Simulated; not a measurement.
# Hf3SiMo: a trial structure relaxed, part 2 of 3

The task: take a trial cell of Hf3SiMo to zero force and stress.

DFT PBE, scalar-relativistic, plane waves, PAW.

## Step 3: Coarse relaxation

The input, input.yaml:

```yaml
crystal:
  lattice:
    - [4.48768803, 0.0, 0.0]
    - [0.0, 4.48768803, 0.0]
    - [0.0, 0.0, 4.48768803]
  atoms:
    - { symbol: Hf, position: [0.5, 0.0, 0.0] }
    - { symbol: Hf, position: [0.0, 0.5, 0.0] }
    - { symbol: Hf, position: [0.0, 0.0, 0.5] }
    - { symbol: Si, position: [0.5, 0.5, 0.5] }
    - { symbol: Mo, position: [0.0, 0.0, 0.0] }
basis:
  ecutwfc: 420
kpoints:
  mp_grid: { grid: [4, 4, 4] }
hamiltonian:
  xc: pbe
scf:
  occupations: { method: gaussian, width: 0.1 }
  lower_state_search: "off"
output:
  forces: true
  stress: true
  eigenvalues: true
relax:
  adjacent_minimum: "off"
  f_tol: 0.04
  max_steps: 70
  cell: { stress_tol: 0.4 }
```

The run is started by

```sh
dft run input.yaml --threads 1 --pin off --max-ram 2560MiB --backend cpu --events-out ev --progress --plain --runs-dir out
```

Log:

```text
Warning: RAYON_NUM_THREADS=1 ignored (pool sized by the plan → 1); use --threads N
Engine: dft, aarch64-unknown-linux-gnu
Pseudopotentials: kind: paw
Pseudopotential: Hf, paw, valence charge 26, recommended cutoff 420 eV (normal), Hf.paw
Pseudopotential: Si, paw, valence charge 4, recommended cutoff 420 eV (normal), Si.paw
Pseudopotential: Mo, paw, valence charge 14, recommended cutoff 420 eV (normal), Mo.paw
Functional definition: PBE
  parameter kappa = 0.804
  parameter beta = 0.06672455060314922
  exchange = pbe_x(kappa = kappa, mu = beta*pi^2/3)
  correlation = pbe_c(beta = beta)
Crystal: 5 atoms, lattice volume = 90.379 Å³
Basis set: ecut = 420 eV, 1791 PW (Γ), exchange–correlation on 60×60×60 points (8 copies of the dense FFT grid, shifted against one another)
Bands: 58, of which v1, the nominal top of the filled ones, is band 48 counted from 1 (47 counted from 0)
Symmetry: 48 space group operations
Space group: Pm-3m (ITA 221), of the structure as read, at distance tolerance 4.5e-5 Å
k-points: 10 of 64
Non-local potential: Hf, projectors of the file, l = 0: 3, l = 1: 2, l = 2: 2, l = 3: 3
Non-local potential: Si, projectors of the file, l = 0: 2, l = 1: 2, l = 2: 2
Non-local potential: Mo, projectors of the file, l = 0: 3, l = 1: 2, l = 2: 2, l = 3: 1
PAW form: soft (Blöchl's): semilocal exchange-correlation on the pseudo side does not see the compensation charge
PAW one-centre angular grid: Hf, 590 points (default); XC on 64 Gauss nodes
PAW one-centre angular grid: Si, 110 points (default); XC on 64 Gauss nodes
PAW one-centre angular grid: Mo, 590 points (default); XC on 64 Gauss nodes
Initial density: superposition of atomic densities (neutral atoms: chi_scale 0, normalization atom), corrected by the library's trained network
Initial wavefunctions: pseudopotential atomic-orbital guess
Functional: x = pbe(κ = 0.804, μ = 0.2195149727645171), c = pbe(β = 0.06672455060314922)
SCF iter   1: F=—  HF=-52748.031091 eV  |F-HF|=—  |Δ(HF+E_count)|=         —  Δρ=1.09e-2  dr2=1.24e-1  ethr=1.77e-3  ⟨swp⟩=5.9  Hψ=1913  notcnv=0  defer=1
preconditioner: auto → Kerker (q_TF=auto, 2.756 Å⁻¹)  [metal: Δε(μ)=0.054 eV  Ē_g=17.928 eV  σ=0.100 eV  W_gap=0.29  n_scr=26 (ndim 8)  ℏωp=36.6 eV  f_vac=0.000  D(μ)=4.50/eV (n_scr^D=32)]
SCF iter   2: F=—  HF=-52748.023894 eV  |F-HF|=—  |Δ(HF+E_count)|=   7.20e-3  Δρ=6.09e-3  dr2=4.02e-2  ethr=1.29e-4  ⟨swp⟩=1.9  Hψ=930  notcnv=0  defer=3
SCF iter   3: F=—  HF=-52748.021471 eV  |F-HF|=—  |Δ(HF+E_count)|=   2.42e-3  Δρ=2.04e-3  dr2=5.00e-3  ethr=4.18e-5  ⟨swp⟩=2.0  Hψ=863  notcnv=0  defer=3
SCF iter   4: F=—  HF=-52748.015794 eV  |F-HF|=—  |Δ(HF+E_count)|=   5.68e-3  Δρ=5.89e-4  dr2=3.03e-4  ethr=5.21e-6  ⟨swp⟩=2.0  Hψ=1026  notcnv=0  defer=3
SCF iter   5: F=—  HF=-52748.015811 eV  |F-HF|=—  |Δ(HF+E_count)|=   1.65e-5  Δρ=1.57e-4  dr2=1.89e-5  ethr=3.16e-7  ⟨swp⟩=2.0  Hψ=1026  notcnv=0  defer=3
SCF iter   6: F=—  HF=-52748.015955 eV  |F-HF|=—  |Δ(HF+E_count)|=   1.44e-4  Δρ=3.37e-5  dr2=8.51e-7  ethr=1.97e-8  ⟨swp⟩=2.0  Hψ=1028  notcnv=0  defer=7
SCF iter   7: F=—  HF=-52748.015955 eV  |F-HF|=—  |Δ(HF+E_count)|=   6.97e-7  Δρ=1.60e-5  dr2=3.21e-7  ethr=1.04e-10  ⟨swp⟩=10.0  Hψ=2878  notcnv=0
SCF iter   8: F=-52748.015955 eV  HF=-52748.015955 eV  |F-HF|=2.34e-8  |Δ(HF+E_count)|=   2.88e-8  Δρ=5.46e-6  dr2=2.29e-8  ethr=1.04e-10  ⟨swp⟩=2.9  Hψ=2416  notcnv=0
SCF 1 converged in 8 iterations: F = -52748.015955 eV  dr2 = 2.29e-8
relax step   1: F+E_penalty+E_count = -52748.01595518 eV  Δ(F+E_penalty+E_count) = +0.000e0 eV  max|allowed force component| = 2.160e-29 eV/Å  Δτ_max = 0.0000 Å  P = +43.073 GPa  Ω = 90.379 Å³  (8 SCF iters, dr2 threshold 1.00e-7 eV, accepted)
Crystal: 5 atoms, lattice volume = 104.252 Å³
Basis set: ecut = 420 eV, 2007 PW (Γ), exchange–correlation on 60×60×60 points (8 copies of the dense FFT grid, shifted against one another)
Initial density: handed on by an earlier stage of this run
Initial wavefunctions: those handed on with the density
iter 1 solved again at ethr=6.74e-4 eV; its pass at ethr=3.10e-3 eV (dr2=6.47e-1 eV) is discarded
SCF iter   1: F=—  HF=-52750.523379 eV  |F-HF|=—  |Δ(HF+E_count)|=         —  Δρ=1.34e-2  dr2=6.46e-1  ethr=6.74e-4  ⟨swp⟩=1.0  Hψ=3150  notcnv=0
preconditioner: auto → Kerker (q_TF=auto, 2.691 Å⁻¹)  [metal: Δε(μ)=0.028 eV  Ē_g=16.031 eV  σ=0.100 eV  W_gap=0.16  n_scr=32 (ndim 8)  ℏωp=32.9 eV  f_vac=0.000  D(μ)=7.26/eV (n_scr^D=80)]
SCF iter   2: F=—  HF=-52750.441234 eV  |F-HF|=—  |Δ(HF+E_count)|=   8.21e-2  Δρ=6.48e-3  dr2=1.49e-1  ethr=6.73e-4  ⟨swp⟩=2.0  Hψ=738  notcnv=0
SCF iter   3: F=—  HF=-52750.412138 eV  |F-HF|=—  |Δ(HF+E_count)|=   2.91e-2  Δρ=2.64e-3  dr2=2.74e-2  ethr=1.55e-4  ⟨swp⟩=1.4  Hψ=667  notcnv=0  defer=2
SCF iter   4: F=—  HF=-52750.406827 eV  |F-HF|=—  |Δ(HF+E_count)|=   5.31e-3  Δρ=1.13e-3  dr2=1.38e-3  ethr=2.85e-5  ⟨swp⟩=2.0  Hψ=908  notcnv=0  defer=2
SCF iter   5: F=—  HF=-52750.405307 eV  |F-HF|=—  |Δ(HF+E_count)|=   1.52e-3  Δρ=6.40e-4  dr2=4.98e-4  ethr=1.44e-6  ⟨swp⟩=2.0  Hψ=958  notcnv=0  defer=2
SCF iter   6: F=—  HF=-52750.405368 eV  |F-HF|=—  |Δ(HF+E_count)|=   6.07e-5  Δρ=2.93e-4  dr2=5.58e-5  ethr=5.19e-7  ⟨swp⟩=2.0  Hψ=1021  notcnv=0  defer=2
SCF iter   7: F=—  HF=-52750.405358 eV  |F-HF|=—  |Δ(HF+E_count)|=   1.00e-5  Δρ=1.87e-4  dr2=1.99e-5  ethr=5.81e-8  ⟨swp⟩=2.0  Hψ=1020  notcnv=0  defer=2
SCF iter   8: F=—  HF=-52750.405339 eV  |F-HF|=—  |Δ(HF+E_count)|=   1.86e-5  Δρ=9.14e-5  dr2=4.47e-6  ethr=2.07e-8  ⟨swp⟩=2.5  Hψ=1055  notcnv=0  defer=3
SCF iter   9: F=-52750.405336 eV  HF=-52750.405336 eV  |F-HF|=5.48e-7  |Δ(HF+E_count)|=   2.65e-6  Δρ=2.07e-5  dr2=2.46e-7  ethr=5.21e-10  ⟨swp⟩=9.3  Hψ=3153  notcnv=0
SCF 2 converged in 9 iterations: F = -52750.405336 eV  dr2 = 2.46e-7
relax step   2: F+E_penalty+E_count = -52750.40533593 eV  Δ(F+E_penalty+E_count) = -2.389e0 eV  max|allowed force component| = 7.258e-30 eV/Å  Δτ_max = 0.0000 Å  P = +15.582 GPa  Ω = 104.252 Å³  energy of the carried Pulay correction = -9.747e-3 eV  (9 SCF iters, dr2 threshold 5.00e-7 eV, accepted)
Crystal: 5 atoms, lattice volume = 114.157 Å³
Basis set: ecut = 420 eV, 2205 PW (Γ), exchange–correlation on 60×60×60 points (8 copies of the dense FFT grid, shifted against one another)
iter 1 solved again at ethr=2.01e-4 eV; its pass at ethr=3.10e-3 eV (dr2=1.92e-1 eV) is discarded
SCF iter   1: F=—  HF=-52751.039549 eV  |F-HF|=—  |Δ(HF+E_count)|=         —  Δρ=6.89e-3  dr2=1.94e-1  ethr=2.01e-4  ⟨swp⟩=2.0  Hψ=2878  notcnv=0
preconditioner: auto → Kerker (q_TF=auto, 2.651 Å⁻¹)  [metal: Δε(μ)=0.040 eV  Ē_g=15.884 eV  σ=0.100 eV  W_gap=0.22  n_scr=32 (ndim 8)  ℏωp=31.5 eV  f_vac=0.000  D(μ)=8.87/eV (n_scr^D=92)]
SCF iter   2: F=—  HF=-52751.014848 eV  |F-HF|=—  |Δ(HF+E_count)|=   2.47e-2  Δρ=3.90e-3  dr2=5.58e-2  ethr=2.01e-4  ⟨swp⟩=1.8  Hψ=596  notcnv=0
SCF iter   3: F=—  HF=-52751.003286 eV  |F-HF|=—  |Δ(HF+E_count)|=   1.16e-2  Δρ=1.39e-3  dr2=7.65e-3  ethr=5.82e-5  ⟨swp⟩=2.0  Hψ=781  notcnv=0
SCF iter   4: F=—  HF=-52751.001971 eV  |F-HF|=—  |Δ(HF+E_count)|=   1.32e-3  Δρ=4.50e-4  dr2=3.44e-4  ethr=7.97e-6  ⟨swp⟩=2.5  Hψ=1008  notcnv=0
SCF iter   5: F=—  HF=-52751.002404 eV  |F-HF|=—  |Δ(HF+E_count)|=   4.33e-4  Δρ=1.91e-4  dr2=6.05e-5  ethr=3.58e-7  ⟨swp⟩=2.0  Hψ=942  notcnv=0
SCF iter   6: F=—  HF=-52751.002364 eV  |F-HF|=—  |Δ(HF+E_count)|=   4.01e-5  Δρ=1.23e-4  dr2=1.44e-5  ethr=6.30e-8  ⟨swp⟩=2.1  Hψ=1059  notcnv=0
SCF iter   7: F=—  HF=-52751.002359 eV  |F-HF|=—  |Δ(HF+E_count)|=   4.93e-6  Δρ=3.41e-5  dr2=9.47e-7  ethr=1.50e-8  ⟨swp⟩=2.0  Hψ=1017  notcnv=0
SCF iter   8: F=-52751.002359 eV  HF=-52751.002359 eV  |F-HF|=2.99e-8  |Δ(HF+E_count)|=   1.34e-7  Δρ=1.66e-5  dr2=2.06e-7  ethr=5.21e-10  ⟨swp⟩=10.1  Hψ=2690  notcnv=0
the search or the solves at the SCF's close seem to have found levels that the self-consistency loop had missed (the run counts 1). By its estimate they hold under 1e-12 electrons; where the run keeps them, the occupations were computed again with them
SCF 3 converged in 8 iterations: F = -52751.002359 eV  dr2 = 2.06e-7
relax step   3: F+E_penalty+E_count = -52751.00235882 eV  Δ(F+E_penalty+E_count) = -5.970e-1 eV  max|allowed force component| = 7.882e-30 eV/Å  Δτ_max = 0.0000 Å  P = +4.907 GPa  Ω = 114.157 Å³  energy of the carried Pulay correction = -1.590e-2 eV  (8 SCF iters, dr2 threshold 5.00e-7 eV, accepted)
[... 12 lines left out ...]
relax step   4: F+E_penalty+E_count = -52751.08155509 eV  Δ(F+E_penalty+E_count) = -7.920e-2 eV  max|allowed force component| = 8.980e-30 eV/Å  Δτ_max = 0.0000 Å  P = -1.195 GPa  Ω = 122.264 Å³  energy of the carried Pulay correction = -2.052e-2 eV  (7 SCF iters, dr2 threshold 5.00e-7 eV, accepted)
[... 10 lines left out ...]
relax step   5: F+E_penalty+E_count = -52751.08959976 eV  Δ(F+E_penalty+E_count) = -8.045e-3 eV  max|allowed force component| = 2.340e-29 eV/Å  Δτ_max = 0.0000 Å  P = -0.026 GPa  Ω = 120.440 Å³  energy of the carried Pulay correction = -1.951e-2 eV  (6 SCF iters, dr2 threshold 5.00e-7 eV, accepted)
Basis set: ecut = 420 eV, 2373 PW (Γ), exchange–correlation on 72×72×72 points (8 copies of the dense FFT grid, shifted against one another)
Initial wavefunctions: pseudopotential atomic-orbital guess (no wavefunctions were taken with the density)
iter 1 solved again at ethr=1.01e-7 eV; its pass at ethr=3.10e-3 eV (dr2=9.67e-5 eV) is discarded
SCF iter   1: F=—  HF=-52751.119180 eV  |F-HF|=—  |Δ(HF+E_count)|=         —  Δρ=5.22e-4  dr2=6.31e-5  ethr=1.01e-7  ⟨swp⟩=3.0  Hψ=3343  notcnv=0
preconditioner: auto → Kerker (q_TF=auto, 2.627 Å⁻¹)  [metal: Δε(μ)=0.068 eV  Ē_g=11.055 eV  σ=0.100 eV  W_gap=0.37  n_scr=32 (ndim 8)  ℏωp=27.1 eV  f_vac=0.000  D(μ)=10.58/eV (n_scr^D=122)]
SCF iter   2: F=—  HF=-52751.119153 eV  |F-HF|=—  |Δ(HF+E_count)|=   2.66e-5  Δρ=4.32e-4  dr2=1.12e-4  ethr=6.57e-8  ⟨swp⟩=3.0  Hψ=1236  notcnv=0
SCF iter   3: F=—  HF=-52751.119184 eV  |F-HF|=—  |Δ(HF+E_count)|=   3.06e-5  Δρ=2.18e-4  dr2=2.29e-5  ethr=6.57e-8  ⟨swp⟩=2.0  Hψ=1051  notcnv=0
SCF iter   4: F=—  HF=-52751.119226 eV  |F-HF|=—  |Δ(HF+E_count)|=   4.23e-5  Δρ=5.48e-5  dr2=1.86e-6  ethr=2.39e-8  ⟨swp⟩=3.0  Hψ=1096  notcnv=0
SCF iter   5: F=—  HF=-52751.119232 eV  |F-HF|=—  |Δ(HF+E_count)|=   5.94e-6  Δρ=9.70e-6  dr2=6.25e-8  ethr=1.94e-9  ⟨swp⟩=2.0  Hψ=1055  notcnv=0
SCF iter   6: F=-52751.119232 eV  HF=-52751.119232 eV  |F-HF|=2.33e-10  |Δ(HF+E_count)|=   6.06e-8  Δρ=1.54e-6  dr2=1.94e-9  ethr=3.33e-12  ⟨swp⟩=3.5  Hψ=2703  notcnv=0
SCF 6 converged in 6 iterations: F = -52751.119232 eV  dr2 = 1.94e-9
relax step   6: F+E_penalty+E_count = -52751.11923197 eV  Δ(F+E_penalty+E_count) = -2.963e-2 eV  max|allowed force component| = 8.493e-30 eV/Å  Δτ_max = 0.0000 Å  P = +0.277 GPa  Ω = 120.440 Å³  stress off target by 2.77e-1 GPa  SCF on the basis re-selected at this cell (its energy is not comparable with the rows above)  (6 SCF iters)
basis re-selected at this cell: Δ(F+E_penalty+E_count) = -2.963e-2 eV, ΔP = +0.303 GPa vs the last step (what re-selecting the basis moved, of the pressure what is left beyond the Pulay correction that the steps carried, after the strain that the cell walked since its last selection, with what the two solves' SCF thresholds leave and, on support functions, any second-order correction that the steps lacked; it is no measure of the basis error at this ecutwfc). The dense FFT grid was sized anew with the basis: this SCF ran on 36×36×36 points, the steps before it on 30×30×30, so part of this shift can come from that change (see relax.cell in the input reference). This SCF's stress stands 2.77e-1 GPa from its target on what of the cell is left free (relax.cell.stress_tol is 4.00e-1 GPa) and its largest allowed force component is 8.49e-30 eV/Å (relax.f_tol is 4.00e-2 eV/Å): within both
SCF converged after 6 iterations
Free energy (F): -52751.119232 eV
Harris-Foulkes:  -52751.119232 eV  (|F-HF|=2.33e-10)
Internal energy: -52751.066326 eV  (E = F + TS)
E sigma→0 (E₀):  -52751.092779 eV
Entropy (-TS):   -0.052906 eV (-10.581 meV/atom)
Fermi energy:    14.316291 eV
--- Per-component energies (eV) ---
  E_band       = -451.989953
  E_kinetic    = 1756.651222
  E_local      = -21576.660015  (includes V_loc(G=0)·N_el)
  E_nonlocal   = -3559.466413
  E_hartree    = 9939.418523
  E_xc         = -1136.098718
  E_vxc        = -1070.708212  (∫ρ·V_xc dr)
  E_paw        = -24498.128148  (= ΣΔE_a)
  E_vpaw       = 4119.353810  (= ΣTr[D̂ρ^β])
  E_aug_tail   = 0.000047  (compensation charges beyond the density's cutoff)
  E_ewald      = -13676.782825
  E_smearing   = -0.052906  (= −TS)
  E_closure    = -0.000000  (closes the sum)
  Σ components = -52751.119232   (vs F -52751.119232, Δ=0.00e0)
--- Forces (eV/Å), atoms counted from 1 ---
  atom   1  Hf     0.00000000    -0.00000000     0.00000000
  atom   2  Hf     0.00000000    -0.00000000     0.00000000
  atom   3  Hf    -0.00000000    -0.00000000     0.00000000
  atom   4  Si    -0.00000000     0.00000000     0.00000000
  atom   5  Mo     0.00000000     0.00000000     0.00000000
  max |Σ_I F_I| component: 1.01e-29 eV/Å
--- Stress (GPa, compression-positive) ---
        0.277332       0.000000      -0.000000
        0.000000       0.277332       0.000000
       -0.000000       0.000000       0.277332
  P = ⅓ Tr σ = 0.2773 GPa (2.773 kbar)
--- Band table (eV; the first three rows and the last of 10) ---
  k-point 0: bands = ["-48.0064", "-47.9572", "-47.9572", "-45.4398", "-20.2857", "-20.2857", "-20.2857", "-16.6301", "-16.6301", "-16.6301", "-16.6219", "-16.6219", "-16.6219", "-16.1041", "-16.1041", "-16.1041", "2.0292", "2.0292", "2.0292", "2.0362", "2.0362", "2.0362", "2.0588", "2.0763", "2.0763", "2.0763", "2.0836", "2.0836", "2.0896", "2.0896", "2.0896", "2.1018", "2.1018", "2.1018", "2.1064", "2.1064", "2.1064", "6.4577", "10.5144", "10.5878", "10.5878", "10.5878", "10.9733", "10.9733", "13.1512", "13.1512", "13.6548", "13.6548", "13.6548", "15.1570", "16.1523", "16.1523", "16.1523", "18.7849", "18.9067", "18.9067", "18.9067", "19.0529"]
  k-point 1: bands = ["-47.9990", "-47.9599", "-47.9572", "-45.4474", "-20.2822", "-20.2822", "-20.0965", "-16.6339", "-16.6339", "-16.6315", "-16.6249", "-16.6249", "-16.6230", "-16.3810", "-16.1041", "-16.1041", "2.0289", "2.0306", "2.0306", "2.0355", "2.0355", "2.0366", "2.0617", "2.0765", "2.0765", "2.0773", "2.0801", "2.0836", "2.0863", "2.0878", "2.0878", "2.0948", "2.0982", "2.0982", "2.0992", "2.1060", "2.1060", "6.8054", "10.0456", "10.6503", "10.9109", "10.9109", "11.0512", "11.8893", "12.3039", "13.5491", "13.6118", "13.6118", "14.5908", "15.5266", "15.8734", "15.9737", "15.9737", "17.5616", "17.5616", "17.6151", "18.3621", "18.9089"]
  k-point 2: bands = ["-47.9902", "-47.9640", "-47.9572", "-45.4551", "-20.2787", "-20.2787", "-19.8778", "-16.6865", "-16.6398", "-16.6398", "-16.6322", "-16.6259", "-16.6259", "-16.6240", "-16.1040", "-16.1040", "2.0287", "2.0333", "2.0333", "2.0334", "2.0334", "2.0371", "2.0667", "2.0745", "2.0768", "2.0772", "2.0772", "2.0787", "2.0835", "2.0839", "2.0839", "2.0909", "2.0958", "2.0958", "2.0963", "2.1060", "2.1060", "7.3240", "9.2229", "10.7164", "11.1222", "11.2763", "11.2763", "12.1494", "13.9687", "14.1528", "14.1663", "14.1663", "14.2767", "14.4640", "14.4640", "15.6117", "16.2060", "16.3192", "16.6709", "18.2748", "18.2748", "18.9110"]
  k-point 9: bands = ["-47.9640", "-47.9640", "-47.9640", "-45.4862", "-19.8627", "-19.8627", "-19.8627", "-16.7819", "-16.7294", "-16.7294", "-16.7294", "-16.6375", "-16.6375", "-16.5526", "-16.5526", "-16.5526", "2.0285", "2.0285", "2.0285", "2.0379", "2.0379", "2.0379", "2.0563", "2.0563", "2.0563", "2.0689", "2.0689", "2.0748", "2.0748", "2.0800", "2.0800", "2.0800", "2.0851", "2.1010", "2.1084", "2.1084", "2.1084", "7.6695", "11.8031", "11.8031", "11.8031", "11.9233", "11.9233", "11.9233", "14.6236", "14.6751", "14.6751", "14.6751", "14.8302", "14.8302", "15.0153", "15.0153", "15.0153", "15.9526", "16.3220", "16.3220", "16.3220", "17.1032"]
--- Relaxed structure (5 steps of the walk, 5 accepted, 1 SCFs on fresh bases) ---
  F+E_penalty+E_count = -52751.11923197 eV   max|allowed force component| = 8.493e-30 eV/Å   (the final SCF, on the basis selected at the relaxed cell)
  cell:  # Å, volume = 120.4404 Å³
    - [4.938450417566608, 2.8868887395554502e-33, -1.2197556314452493e-33]
    - [3.914051376561976e-33, 4.938450417566608, 0.0]
    - [-2.246918268451775e-33, 0.0, 4.938450417566608]
  atoms:
    - { symbol: Hf, position: [0.5, -5.448302630126658e-37, 6.705603236902906e-38] }
    - { symbol: Hf, position: [-1.3411206474105162e-36, 0.5, 6.705603237552616e-38] }
    - { symbol: Hf, position: [-1.3411206474137235e-36, 4.610102225567783e-37, 0.5] }
    - { symbol: Si, position: [0.5, 0.5, 0.5] }
    - { symbol: Mo, position: [-7.934963830507339e-36, -8.940804316147549e-37, -2.682241294793361e-37] }
```

It took 22 s on 1 thread of Arm Neoverse V2, shared host; peak memory 0.42 GiB.

Step by step:

```
step  energy from step 1 (eV/cell)  largest force component (eV/Å)  pressure (GPa)  volume (Å³)
   1                        0.0000                          0.0000           43.07        90.38
   2                       -2.3894                          0.0000           15.58       104.25
   3                       -2.9864                          0.0000            4.91       114.16
   4                       -3.0656                          0.0000           -1.20       122.26
   5                       -3.0736                          0.0000           -0.03       120.44
   6                       -3.1033                          0.0000            0.28       120.44
```

Step 1 is the start. Step 6 repeats the geometry before it on a plane-wave basis chosen anew for that cell, so its energy need not be comparable with the rows above.

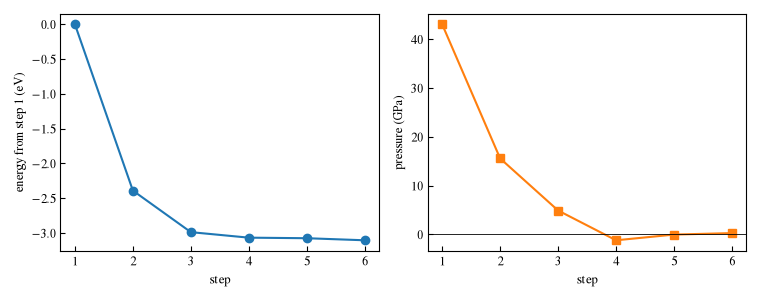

Energy and pressure along the relaxation.

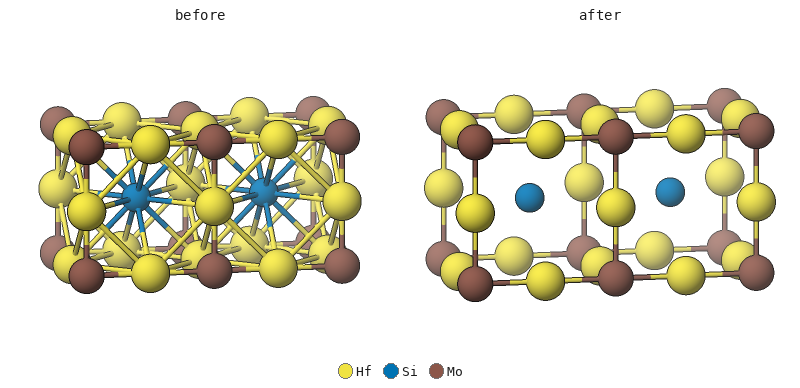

The structure before (left) and after (right) the relaxation, drawn at the same scale.

|  | before | after | change |
| --- | --- | --- | --- |
| a (Å) | 4.488 | 4.938 | +10.0 % |
| b (Å) | 4.488 | 4.938 | +10.0 % |
| c (Å) | 4.488 | 4.938 | +10.0 % |
| volume (Å³/atom) | 18.08 | 24.09 | +33.3 % |
| shortest distance (Å) | 2.244 | 2.469 | +10.0 % |
| space group (0.01 Å) | Pm-3m | Pm-3m | same |

Forces and stress were held to the start's 48 operations: a distortion of lower symmetry was not tested.

## Step 4: Spin check on a coarse mesh

The input, input.yaml:

```yaml
crystal:
  lattice:
    - [4.9384504176, 0.0, 0.0]
    - [0.0, 4.9384504176, 0.0]
    - [0.0, 0.0, 4.9384504176]
  atoms:
    - { symbol: Hf, position: [0.5, 0.0, 0.0] }
    - { symbol: Hf, position: [0.0, 0.5, 0.0] }
    - { symbol: Hf, position: [0.0, 0.0, 0.5] }
    - { symbol: Si, position: [0.5, 0.5, 0.5] }
    - { symbol: Mo, position: [0.0, 0.0, 0.0], spin: 1.0 }
basis:
  ecutwfc: 420
kpoints:
  mp_grid: { grid: [4, 4, 4] }
hamiltonian:
  xc: pbe
scf:
  occupations: { method: gaussian, width: 0.1 }
  lower_state_search: "off"
output:
  forces: true
  stress: true
  eigenvalues: true
  populations: true
magnetization:
  spin_polarized: true
```

The run is started by

```sh
dft run input.yaml --threads 1 --pin off --max-ram 2560MiB --backend cpu --events-out ev --progress --plain --runs-dir out
```

Log, cut to the lines that bear on the results:

```text
[...]
SCF converged after 22 iterations
Magnetization: 0.4749 μB (48.2374 up, 47.7626 down)
Absolute magnetization: 0.4777 μB (∫|ρ↑−ρ↓|, with the PAW one-centre terms)
Spin contamination: 0.0020 ħ² per cell (⟨S²⟩ above its minimum at these occupations)
[...]
       -0.000000       0.335455      -0.000000
        0.000000      -0.000000       0.335455
  P = ⅓ Tr σ = 0.3355 GPa (3.355 kbar)
--- Band table (eV; the first three rows and the last of 20) ---
[...]
--- Löwdin populations: 5 sites ---
  site symbol       q [e]    m [muB]
     0     Hf     25.6088     0.1320
     1     Hf     25.6088     0.1320
     2     Hf     25.6088     0.1320
     3     Si      4.5150     0.0018
     4     Mo     14.4097     0.0559
  spilling = 0.002593 (of n_electrons = 96.000000)
```

It took 23 s on 1 thread of Arm Neoverse V2, shared host; peak memory 0.46 GiB.

Per atom:

```
atom  moment in the atom's sphere (μB)  Löwdin electrons
 Hf1                              0.05             25.61
 Hf2                              0.05             25.61
 Hf3                              0.05             25.61
 Si4                              0.01              4.51
 Mo5                              0.03             14.41
```

The Löwdin counts miss 0.25 of the 96 electrons, which the atomic orbitals do not span, so they are no charges.

The same cell is solved with trial moments on Mo. The largest site moment that stays is 0.05 μB and the cell's total 0.47 μB. The workflow keeps spin only above 0.25 μB on a site, so the next run goes without spin, although a moment survived, so a magnetic state may lie a little lower.

(Part 2 of 3 ends here.)
